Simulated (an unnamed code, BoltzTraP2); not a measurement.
**MgTe: band edges, effective masses and transport**

Wanted: the gap, valleys, effective masses and constant-relaxation-time transport of MgTe.

Method: DFT LDA, scalar-relativistic, plane waves, PAW, in the unnamed code.

### Step 1. The structure

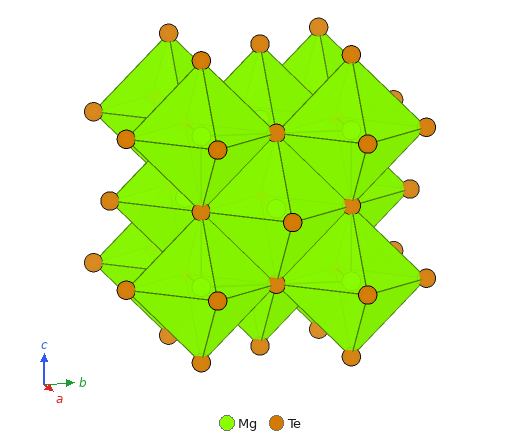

Start, viewed slightly off an axis; magnesium green, tellurium orange. This picture shows the conventional cell, with its axes. Some periodic images of atoms are drawn too.

### Step 2. A first look on a coarse mesh

A cheap first run: it tells metal from semiconductor and sets the mesh and the occupations of what follows.

Input file input.yaml:

```yaml
crystal:
  lattice:
    - [0.0, 2.972395, 2.972395]
    - [2.972395, 0.0, 2.972395]
    - [2.972395, 2.972395, 0.0]
  atoms:
    - { symbol: Mg, position: [0.0, 0.0, 0.0] }
    - { symbol: Te, position: [0.5, 0.5, 0.5] }
kpoints:
  mp_grid: { grid: [6, 6, 6] }
hamiltonian:
  xc: lda
scf:
  occupations: { method: gaussian, width: 0.1 }
output:
  forces: true
  stress: true
  eigenvalues: true
```

Launch:

```console
$ dft run input.yaml --threads 2 --pin off --max-ram 5120MiB --backend cpu --events-out ev --progress --plain --runs-dir out
```

Numbers of over 12 decimals in the logs are rounded to 6 here.

The log of the run:

```text
Engine: dft, x86_64-unknown-linux-gnu
Pseudopotentials: kind: paw
Pseudopotential: Mg, paw, valence charge 10, recommended cutoff 420 eV (normal), Mg.paw
Pseudopotential: Te, paw, valence charge 16, recommended cutoff 420 eV (normal), Te.paw
Functional definition: SPW92
  exchange = slater_x
  correlation = pw_c
Crystal: 2 atoms, lattice volume = 52.523 Å³
Basis set: ecut = 420 eV, 965 PW (Γ)
Bands: 17, of which v1, the nominal top of the filled ones, is band 13 counted from 1 (12 counted from 0)
Symmetry: 48 space group operations
Space group: Fm-3m (ITA 225), of the structure as read, at distance tolerance 3.7e-5 Å
k-points: 16 of 216
Non-local potential: Mg, projectors of the file, l = 0: 3, l = 1: 2, l = 2: 1
Non-local potential: Te, projectors of the file, l = 0: 2, l = 1: 2, l = 2: 2, l = 3: 2
PAW form: soft (Blöchl's): semilocal exchange-correlation on the pseudo side does not see the compensation charge
PAW frozen core: Mg, regenerated for the run's functional, and the local potential with it (the file was generated under x = pbe(κ = 0.804, μ = 0.219515), c = pbe(β = 0.066725))
PAW frozen core: Te, regenerated for the run's functional, and the local potential with it (the file was generated under x = pbe(κ = 0.804, μ = 0.219515), c = pbe(β = 0.066725))
PAW one-centre angular grid: Mg, 110 points (default); XC on 64 Gauss nodes
PAW one-centre angular grid: Te, 590 points (default); XC on 64 Gauss nodes
Initial density: superposition of atomic densities (neutral atoms: chi_scale 0, normalization atom), corrected by the library's trained network
Initial wavefunctions: pseudopotential atomic-orbital guess
Functional: x = slater, c = lda
SCF iter   1: F=—  HF=-8730.475066 eV  |F-HF|=—  |Δ(HF+E_count)|=         —  Δρ=5.17e-3  dr2=4.79e-3  ethr=1.77e-3  ⟨swp⟩=5.4  Hψ=1401  notcnv=0
preconditioner: auto → none  [insulator: Δε(μ)=0.352 eV  Ē_g=9.502 eV  σ=0.100 eV  W_gap=0.99  n_scr=14 (ndim 8)  ℏωp=14.5 eV  f_vac=0.000  D(μ)=0.01/eV (n_scr^D=0)  ε∞_Penn≈3.3]
SCF iter   2: F=—  HF=-8730.469439 eV  |F-HF|=—  |Δ(HF+E_count)|=   5.63e-3  Δρ=2.17e-3  dr2=1.02e-3  ethr=1.84e-5  ⟨swp⟩=2.1  Hψ=576  notcnv=0
SCF iter   3: F=—  HF=-8730.469155 eV  |F-HF|=—  |Δ(HF+E_count)|=   2.84e-4  Δρ=4.80e-4  dr2=1.90e-4  ethr=3.94e-6  ⟨swp⟩=2.0  Hψ=480  notcnv=0
SCF iter   4: F=—  HF=-8730.469064 eV  |F-HF|=—  |Δ(HF+E_count)|=   9.08e-5  Δρ=1.80e-4  dr2=1.00e-5  ethr=7.29e-7  ⟨swp⟩=2.0  Hψ=416  notcnv=0
SCF iter   5: F=—  HF=-8730.469064 eV  |F-HF|=—  |Δ(HF+E_count)|=   6.81e-7  Δρ=4.77e-5  dr2=1.52e-6  ethr=3.87e-8  ⟨swp⟩=2.0  Hψ=464  notcnv=0
SCF iter   6: F=-8730.469062 eV  HF=-8730.469063 eV  |F-HF|=4.47e-8  |Δ(HF+E_count)|=   9.61e-7  Δρ=7.12e-6  dr2=3.99e-8  ethr=3.85e-10  ⟨swp⟩=3.9  Hψ=1218  notcnv=0
SCF 1 converged in 6 iterations: F = -8730.469062 eV  dr2 = 3.99e-8
  greatest PAW one-centre occupation: 1.000 electrons in one spin orbital (limit 2), on the Mg atom at site 0 (counted from 0), in its partial waves of l = 0
SCF converged after 6 iterations
Free energy (F): -8730.469062 eV
Harris-Foulkes:  -8730.469063 eV  (|F-HF|=4.47e-8)
Internal energy: -8730.468996 eV  (E = F + TS)
E sigma→0 (E₀):  -8730.469029 eV
Entropy (-TS):   -0.000067 eV (-0.033 meV/atom)
Fermi energy:    7.606826 eV
--- Per-component energies (eV) ---
  E_band       = -604.783502
  E_kinetic    = 258.755499
  E_local      = -2795.467561  (includes V_loc(G=0)·N_el)
  E_nonlocal   = -208.040715
  E_hartree    = 1348.301109
  E_xc         = -153.155244
  E_vxc        = -142.996249  (∫ρ·V_xc dr)
  E_paw        = -4782.563021  (= ΣΔE_a)
  E_vpaw       = -413.648263  (= ΣTr[D̂ρ^β])
  E_aug_tail   = -0.000245  (compensation charges beyond the density's cutoff)
  E_ewald      = -2399.127958
  E_core_change = 0.829141  (= ΣΔE_core)
  E_smearing   = -0.000067  (= −TS)
  E_closure    = -0.000000  (closes the sum)
  Σ components = -8730.469062   (vs F -8730.469062, Δ=0.00e0)
--- Forces (eV/Å), atoms counted from 1 ---
  atom   1  Mg    -0.00000000     0.00000000     0.00000000
  atom   2  Te     0.00000000    -0.00000000    -0.00000000
  max |Σ_I F_I| component: 2.54e-29 eV/Å
--- Stress (GPa, compression-positive) ---
       -2.355306      -0.000000       0.000000
        0.000000      -2.355306      -0.000000
        0.000000       0.000000      -2.355306
  P = ⅓ Tr σ = -2.3553 GPa (-23.553 kbar)
--- Band table (eV; the first three rows and the last of 16) ---
  k-point 0: bands = [... 9 lower, -4.0583, 7.4288, 7.4288, 7.4288, 9.4315, 13.4773, 13.4773, 13.4773]
  k-point 1: bands = [... 9 lower, -3.8347, 5.5945, 7.2806, 7.2806, 10.6259, 13.3614, 13.4230, 13.4230]
  k-point 2: bands = [... 9 lower, -3.2906, 3.4859, 7.0319, 7.0319, 10.6808, 12.2823, 12.2823, 13.7183]
  k-point 15: bands = [... 9 lower, -2.5806, 3.7457, 4.7946, 4.8467, 9.6571, 12.2136, 13.8282, 15.7072]
```

Wall time 0.55 s (2 threads of Intel Xeon Platinum 8375C at 2.90GHz (Ice Lake), shared host); peak memory 0.35 GiB.

Numbers from this step:

```
free energy                         : -8730.4691 eV
pressure                            : -2.355 GPa
energy per atom                     : -4365.2345 eV
volume per atom                     : 26.26 Å³
VBM k                               : 0, 0, 0
CBM k                               : 0, -0.5, -0.5
gap on the ground-state mesh        : 0.3557 eV
direct gap on the ground-state mesh : 2.003 eV
```

The cell starts stretched (-2.4 GPa), and the mesh shows a gap of 0.36 eV.

### Step 3. Relaxation

Gaps and masses hang on the geometry, which is therefore relaxed at this level first.

input.yaml, the sections that differ from step 2:

```yaml
kpoints:
  mp_grid: { grid: [10, 10, 10] }
scf:
  occupations: { method: gaussian, width: 0.02 }
output:
  forces: true
  stress: true
  eigenvalues: true
  write_density: true
  write_potential: true
  elf: true
  volumetric_format: npy
relax:
  adjacent_minimum: "off"
  f_tol: 0.005
  max_steps: 80
  cell: { stress_tol: 0.05 }
# crystal, hamiltonian: as in step 2
```

The log of the run:

```text
[...]
Crystal: 2 atoms, lattice volume = 52.523 Å³
Basis set: ecut = 420 eV, 965 PW (Γ)
Bands: 17, of which v1, the nominal top of the filled ones, is band 13 counted from 1 (12 counted from 0)
Symmetry: 48 space group operations
[...]
k-points: 47 of 1000
[...]
SCF iter   1: F=—  HF=-8730.485151 eV  |F-HF|=—  |Δ(HF+E_count)|=         —  Δρ=5.22e-3  dr2=5.18e-3  ethr=1.77e-3  ⟨swp⟩=6.0  Hψ=4239  notcnv=0
[...]
SCF iter   6: F=-8730.479129 eV  HF=-8730.479129 eV  |F-HF|=5.32e-9  |Δ(HF+E_count)|=   3.46e-7  Δρ=3.27e-6  dr2=7.56e-9  ethr=3.85e-10  ⟨swp⟩=10.6  Hψ=6180  notcnv=0
SCF 1 converged in 6 iterations: F = -8730.479129 eV  dr2 = 7.56e-9
[...]
relax step   1: F+E_penalty+E_count = -8730.47912928 eV  Δ(F+E_penalty+E_count) = +0.000e0 eV  max|allowed force component| = 1.734e-29 eV/Å  Δτ_max = 0.0000 Å  P = -2.405 GPa  Ω = 52.523 Å³  (6 SCF iters, dr2 threshold 1.00e-7 eV, accepted)
Crystal: 2 atoms, lattice volume = 49.126 Å³
Basis set: ecut = 420 eV, 941 PW (Γ)
[...]
iter 1 solved again at ethr=6.52e-6 eV; its pass at ethr=3.10e-3 eV (dr2=1.70e-3 eV) is discarded
[...]
SCF iter   5: F=-8730.497602 eV  HF=-8730.497602 eV  |F-HF|=1.82e-9  |Δ(HF+E_count)|=   1.06e-8  Δρ=6.40e-6  dr2=1.25e-8  ethr=7.69e-10  ⟨swp⟩=10.8  Hψ=6393  notcnv=0
SCF 2 converged in 5 iterations: F = -8730.497602 eV  dr2 = 1.25e-8
relax step   2: F+E_penalty+E_count = -8730.49760246 eV  Δ(F+E_penalty+E_count) = -1.847e-2 eV  max|allowed force component| = 9.664e-30 eV/Å  Δτ_max = 0.0000 Å  P = +0.905 GPa  Ω = 49.126 Å³  energy of the carried Pulay correction = +4.960e-4 eV  (5 SCF iters, dr2 threshold 2.00e-7 eV, accepted)
Crystal: 2 atoms, lattice volume = 50.011 Å³
[...]
SCF iter   4: F=-8730.499725 eV  HF=-8730.499725 eV  |F-HF|=3.09e-9  |Δ(HF+E_count)|=   3.07e-7  Δρ=7.65e-6  dr2=2.06e-8  ethr=7.69e-10  ⟨swp⟩=11.3  Hψ=6563  notcnv=0
SCF 3 converged in 4 iterations: F = -8730.499725 eV  dr2 = 2.06e-8
relax step   3: F+E_penalty+E_count = -8730.49972476 eV  Δ(F+E_penalty+E_count) = -2.122e-3 eV  max|allowed force component| = 7.836e-30 eV/Å  Δτ_max = 0.0000 Å  P = -0.073 GPa  Ω = 50.011 Å³  energy of the carried Pulay correction = +3.636e-4 eV  (4 SCF iters, dr2 threshold 2.00e-7 eV, accepted)
[...]
relax step   4: F+E_penalty+E_count = -8730.49975063 eV  Δ(F+E_penalty+E_count) = -2.588e-5 eV  max|allowed force component| = 4.996e-30 eV/Å  Δτ_max = 0.0000 Å  P = -0.002 GPa  Ω = 49.943 Å³  energy of the carried Pulay correction = +3.736e-4 eV  (3 SCF iters, dr2 threshold 1.35e-8 eV, accepted)
[...]
SCF iter   1: F=—  HF=-8730.499384 eV  |F-HF|=—  |Δ(HF+E_count)|=         —  Δρ=4.31e-5  dr2=1.50e-7  ethr=5.19e-7  ⟨swp⟩=3.0  Hψ=6413  notcnv=0
eigensolver tolerance schedule: the retry pair's looser diagonalisation over-reported the residual by 898.79 of it (diagonalisation noise at 0.18 of the residual, at the tolerance the schedule requests for it); recorded, not acted on — ethr = c·dr2/N_el stays at c = 1.0e-1
[...]
SCF iter   2: F=—  HF=-8730.499382 eV  |F-HF|=—  |Δ(HF+E_count)|=   1.08e-6  Δρ=1.98e-5  dr2=4.38e-8  ethr=5.77e-10  ⟨swp⟩=3.1  Hψ=1630  notcnv=0
[...]
SCF iter   5: F=-8730.499382 eV  HF=-8730.499382 eV  |F-HF|=5.46e-12  |Δ(HF+E_count)|=  7.28e-12  Δρ=7.91e-8  dr2=4.87e-12  ethr=1.00e-12  ⟨swp⟩=5.0  Hψ=4157  notcnv=0
SCF 5 converged in 5 iterations: F = -8730.499382 eV  dr2 = 4.87e-12
relax step   5: F+E_penalty+E_count = -8730.49938249 eV  Δ(F+E_penalty+E_count) = +3.681e-4 eV  max|allowed force component| = 6.607e-30 eV/Å  Δτ_max = 0.0000 Å  P = -0.003 GPa  Ω = 49.943 Å³  stress off target by 3.27e-3 GPa  SCF on the basis re-selected at this cell (its energy is not comparable with the rows above)  (5 SCF iters)
basis re-selected at this cell: Δ(F+E_penalty+E_count) = +3.681e-4 eV, ΔP = -0.001 GPa vs the last step (what re-selecting the basis moved, of the pressure what is left beyond the Pulay correction that the steps carried, after the strain that the cell walked since its last selection, with what the two solves' SCF thresholds leave and, on support functions, any second-order correction that the steps lacked; it is no m [...]
SCF converged after 5 iterations
Free energy (F): -8730.499382 eV
[...]
Internal energy: -8730.499382 eV  (E = F + TS)
E sigma→0 (E₀):  -8730.499382 eV
Fermi energy:    8.284307 eV
[...]
--- Stress (GPa, compression-positive) ---
       -0.003270      -0.000000       0.000000
       -0.000000      -0.003270      -0.000000
       -0.000000      -0.000000      -0.003270
  P = ⅓ Tr σ = -0.0033 GPa (-0.033 kbar)
--- Band table (eV; the first three rows and the last of 47) ---
  k-point 0: bands = [... 9 lower, -3.6895, 8.0893, 8.0893, 8.0893, 10.4235, 14.1030, 14.1030, 14.1030]
  k-point 1: bands = [... 9 lower, -3.5998, 7.1793, 8.0230, 8.0230, 11.1058, 13.9363, 14.2666, 14.2666]
  k-point 2: bands = [... 9 lower, -3.3447, 5.6943, 7.8653, 7.8653, 11.5979, 13.8782, 13.8782, 14.3736]
  k-point 46: bands = [... 9 lower, -2.0357, 4.3255, 5.0014, 5.2393, 10.9623, 13.4659, 13.9817, 15.6995]
--- Relaxed structure (4 steps of the walk, 4 accepted, 1 SCFs on fresh bases) ---
  F+E_penalty+E_count = -8730.49938249 eV   max|allowed force component| = 6.607e-30 eV/Å   (the final SCF, on the basis selected at the relaxed cell)
  cell:  # Å, volume = 49.9431 Å³
    - [0, 2.922907, 2.922907]
    - [2.922907, 0, 2.922907]
    - [2.922907, 2.922907, 0]
  atoms:
    - { symbol: Mg, position: [0, 0, 0] }
    - { symbol: Te, position: [0.5, 0.5, 0.5] }
```

The job ended after 4.8 s (2 threads; peak memory 0.41 GiB; 8.6 s of CPU time).

The steps of the relaxation:

```csv
step,energy less that of the first step (eV),largest force component (eV/Å),pressure (GPa),volume (Å³)
1,0.0000,0.0000,-2.40,52.52
2,-0.0185,0.0000,0.91,49.13
3,-0.0206,0.0000,-0.07,50.01
4,-0.0206,0.0000,0.00,49.94
5*,-0.0203,0.0000,0.00,49.94
```

Relaxation steps marked * repeat the geometry before them on a plane-wave basis chosen anew for their cell, so energy and pressure can jump there.

The run keeps the 48 symmetry operations that it works with, so distortions that break them were not tested.

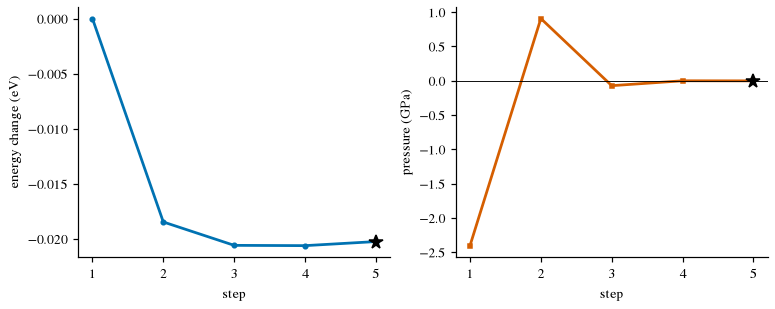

Energy and pressure along the relaxation. Stars mark steps on a basis chosen anew.

```csv
"conventional cell, symmetrised",before,after,change
a (Å),5.945,5.846,-1.7 %
b (Å),5.945,5.846,-1.7 %
c (Å),5.945,5.846,-1.7 %
volume (Å³/atom),26.26,24.97,-4.9 %
```

Final coordinates:

```xyz
2
Lattice="0.0000 2.9229 2.9229 2.9229 0.0000 2.9229 2.9229 2.9229 0.0000" Properties=species:S:1:pos:R:3 pbc="T T T"
Mg    0.0000    0.0000    0.0000
Te    2.9229    2.9229    2.9229
```

Numbers from this step:

- free energy: -8730.4994 eV
- pressure: -0.003270 GPa
- energy per atom: -4365.2497 eV
- volume per atom: 24.97 Å³
- gap on the ground-state mesh: 0.3900 eV
- direct gap on the ground-state mesh: 2.333 eV

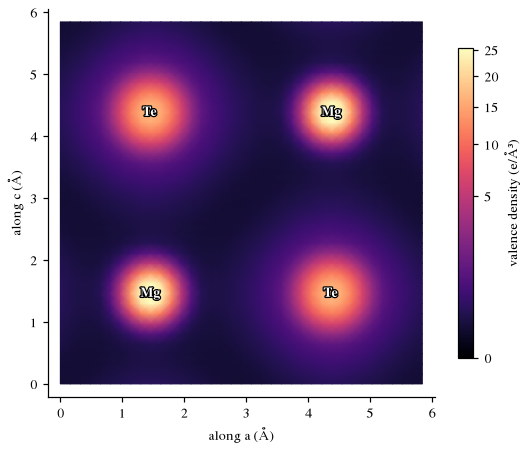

Valence density in the ac plane of the conventional cell at fractional y = 0.000, with atoms of Mg and Te within 0.2 Å of it. It is the smooth field of the valence electrons, not physical close to the nuclei. The map starts off the cell's origin, so that atoms lie inside it. The colour scale is stretched toward low values.

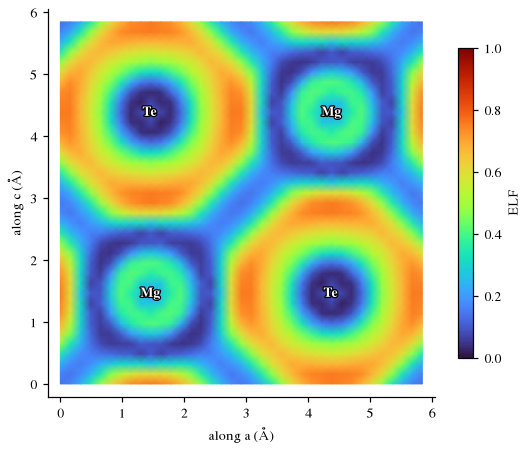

ELF in the ac plane of the conventional cell at fractional y = 0.000, with atoms of Mg and Te within 0.2 Å of it. It is the smooth field of the valence electrons, not physical close to the nuclei. The map starts off the cell's origin, so that atoms lie inside it.

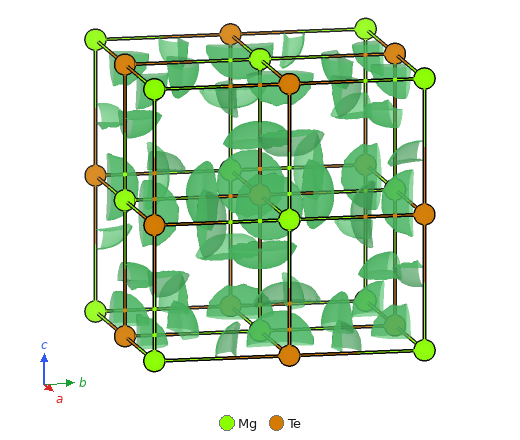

Surface of ELF = 0.68.

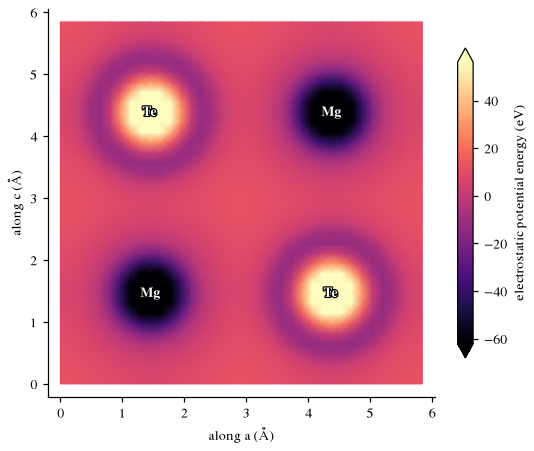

Electrostatic potential energy in the ac plane of the conventional cell at fractional y = 0.000, with atoms of Mg and Te within 0.2 Å of it. With pseudopotentials it is smooth inside the atoms' cores, unlike the true potential. The map starts off the cell's origin, so that atoms lie inside it.

The cell shrank by 4.9 % in volume.

### Step 4. Tighter thresholds

The runs that follow take small differences, which need a base closer to rest than an ordinary relaxation gives.

Input file input.yaml:

```yaml
crystal:
  lattice:
    - [0.0, 2.9229072283, 2.9229072283]
    - [2.9229072283, 0.0, 2.9229072283]
    - [2.9229072283, 2.9229072283, 0.0]
  atoms:
    - { symbol: Mg, position: [0.0, 0.0, 0.0] }
    - { symbol: Te, position: [0.5, 0.5, 0.5] }
kpoints:
  mp_grid: { grid: [10, 10, 10] }
hamiltonian:
  xc: lda
scf:
  occupations: { method: fixed }
output:
  forces: true
  stress: true
  eigenvalues: true
relax:
  adjacent_minimum: "off"
  f_tol: 0.001
  max_steps: 60
  cell: { stress_tol: 0.01 }
```

The log of the run:

```text
[...]
Crystal: 2 atoms, lattice volume = 49.943 Å³
Basis set: ecut = 420 eV, 941 PW (Γ)
Bands: 17, of which v1, the nominal top of the filled ones, is band 13 counted from 1 (12 counted from 0)
Symmetry: 48 space group operations
[...]
k-points: 47 of 1000
[...]
k-point 46: bands = [... 9 lower, -2.0357, 4.3255, 5.0014, 5.2393, 10.9623, 13.4659, 13.9817, 15.6995]
--- Relaxed structure (1 steps of the walk, 1 accepted, 1 SCFs on fresh bases) ---
[...]
cell:  # Å, volume = 49.9431 Å³
    - [0.0, 2.9229072283, 2.9229072283]
    - [2.9229072283, 0.0, 2.9229072283]
    - [2.9229072283, 2.9229072283, 0.0]
  atoms:
    - { symbol: Mg, position: [0.0, 0.0, 0.0] }
    - { symbol: Te, position: [0.5, 0.5, 0.5] }
[key lines of the parts left out:]
SCF converged after 5 iterations
Free energy (F): -8730.499382 eV
Fermi energy:    8.089274 eV
P = ⅓ Tr σ = -0.0033 GPa (-0.033 kbar)
```

Elapsed: 2 s, on 2 threads; peak memory 0.39 GiB.

Little changed from the start: no atom moved by 0.005 Å and no cell edge by 0.1 %.

Numbers from this step:

```yaml
pressure: -0.003268 GPa
```

### Step 5. Band mesh and path

Transport needs the bands over the whole zone. They are solved at fixed density on 20×20×20 points, with empty bands.

input.yaml, the sections that differ from step 4:

```yaml
kpoints:
  mp_grid: { grid: [10, 10, 10] }
  band_path:
    path:
      - [[0.0, 0.0, 0.0], [0.5, 0.0, 0.5], [0.625, 0.25, 0.625]]
      - [[0.375, 0.375, 0.75], [0.0, 0.0, 0.0], [0.5, 0.5, 0.5], [0.5, 0.25, 0.75], [0.5, 0.0, 0.5]]
    npoints: 8
scf:
  occupations: { method: gaussian, width: 0.01 }
  n_extra_bands: 8
output:
  eigenvalues: true
  boltztrap: { nscf_kmesh: [20, 20, 20] }
checkpoint:
  read: start.run
  write: ck
  compress: false
  write_wavefunctions: false
  write_every: 100000
# crystal, hamiltonian: as in step 4
# relax: removed
```

The log of the run:

```text
[...]
Crystal: 2 atoms, lattice volume = 49.943 Å³
Basis set: ecut = 420 eV, 941 PW (Γ)
Bands: 21, of which v1, the nominal top of the filled ones, is band 13 counted from 1 (12 counted from 0)
Symmetry: 48 space group operations
[...]
k-points: 47 of 1000
[...]
SCF iter   3: F=-8730.499382 eV  HF=-8730.499382 eV  |F-HF|=2.96e-10  |Δ(HF+E_count)|=  4.89e-10  Δρ=5.76e-7  dr2=2.65e-10  ethr=4.30e-12  ⟨swp⟩=1.0  Hψ=2569  notcnv=0
SCF 1 converged in 3 iterations: F = -8730.499382 eV  dr2 = 2.65e-10
[...]
NSCF: frozen V_eff on 50 k-points
[...]
SCF converged after 3 iterations
Free energy (F): -8730.499382 eV
[...]
Internal energy: -8730.499382 eV  (E = F + TS)
E sigma→0 (E₀):  -8730.499382 eV
Fermi energy:    8.284292 eV
[...]
--- Band table (eV; the first three rows and the last of 47) ---
  k-point 0: bands = [... 9 lower, -3.6895, 8.0893, 8.0893, 8.0893, 10.4235, 14.1030, 14.1030, 14.1030, ... 4 higher]
  k-point 1: bands = [... 9 lower, -3.5998, 7.1793, 8.0230, 8.0230, 11.1058, 13.9363, 14.2666, 14.2666, ... 4 higher]
  k-point 2: bands = [... 9 lower, -3.3447, 5.6943, 7.8653, 7.8653, 11.5979, 13.8782, 13.8782, 14.3736, ... 4 higher]
  k-point 46: bands = [... 9 lower, -2.0356, 4.3255, 5.0014, 5.2393, 10.9623, 13.4659, 13.9817, 15.6995, ... 4 higher]
```

Run time: 3.7 s. Hardware: 2 threads; peak memory 0.43 GiB.

Electronic bands along the path, in eV, zero at the Fermi level of the run; v1 is the highest filled band, c1 the lowest empty one:

```csv
point,v3,v2,v1,c1,c2,c3
Γ,-0.20,-0.20,-0.20,2.14,5.82,5.82
X,-4.55,-2.14,-2.14,0.20,2.75,10.09
U,-4.08,-3.79,-1.75,1.50,5.03,7.08
jump to K,-4.08,-3.79,-1.75,1.50,5.03,7.08
Γ,-0.20,-0.20,-0.20,2.14,5.82,5.82
L,-5.33,-0.76,-0.76,2.97,4.26,4.26
W,-3.65,-3.65,-3.11,3.15,5.15,6.25
X,-4.55,-2.14,-2.14,0.20,2.75,10.09
```

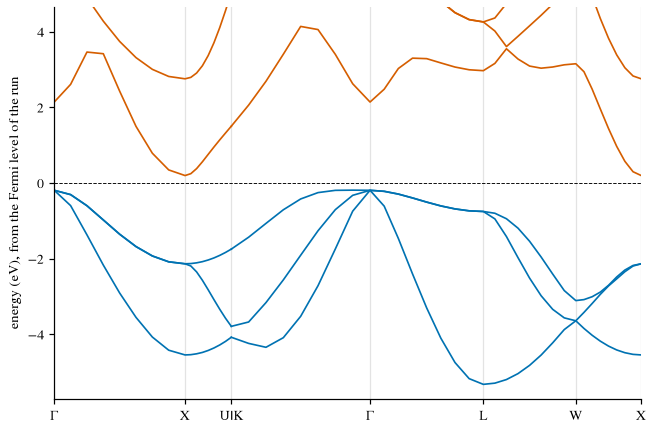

Electronic bands along the path; lines of filled and empty bands in two colours.

The path shows an indirect gap of 0.39 eV (valence top between K and Γ, conduction bottom at X). The least direct gap is 2.33 eV.

(Part 1 of 3 ends here.)

[Launcher and loader lines and one remark on files are left out of these logs.]

[Logs are printed without paths, hosts, clocks, repeated set-up lines and the standing remarks that a program may print on its own settings, such as how far it seeks lower states.]

[Hosts, paths, dates, database ids (printed as entryN), source tags and the programs' standing remarks are cut or masked in the printed files.]
